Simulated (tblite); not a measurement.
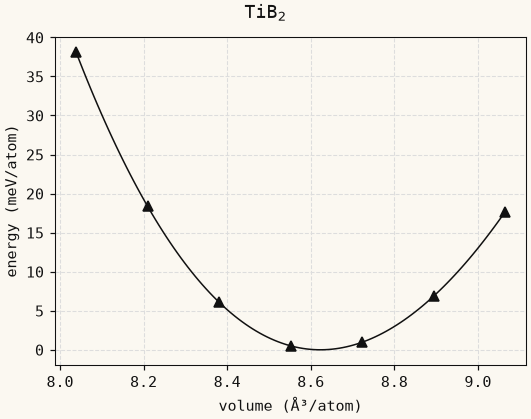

The plot gives the computed energy against volume for TiB₂, space group P6/mmm (No. 191).

Starting cell:
```
CELL_PARAMETERS angstrom
3.02920 0.00000 0.00000
-1.51460 2.62336 0.00000
0.00000 0.00000 3.22840
ATOMIC_POSITIONS crystal
Ti 0.00000 0.00000 0.00000
B 0.66667 0.33333 0.50000
B 0.33333 0.66667 0.50000
```

Computed with tblite 0.8.0: tight-binding or semiempirical theory, no spin polarisation; energies at scaled volumes of the given cell, shape and fractions fixed, counted from the fit's minimum, third-order Birch-Murnaghan fit. Level: GFN1-xTB.

k mesh 1×1×1; occupations Fermi–Dirac; smearing width 0.05 eV; potentials the method's own minimal valence basis; program settings supercell 3,3,3.

How stiff is the solid, and where is its volume at rest?

A third-order Birch–Murnaghan fit gives V0 = 8.62 Å³/atom, B0 = 273 GPa and B′ = 4.3.

Note: gamma point supercell; shape and atomic fractions are frozen while scaling, which makes layered, chain and framework solids too stiff.

The computed values:

```csv
volume (Å³/atom),energy (meV/atom)
8.0386,38.07
8.2096,18.36
8.3807,6.08
8.5517,0.50
8.7227,0.97
8.8938,6.87
9.0648,17.66
```

Run times: 8 timed runs behind this took 6.9 to 50 s of wall time each (median 7.2 s), on one thread of Arm Neoverse V1. The hosts were shared, so the times are rough.
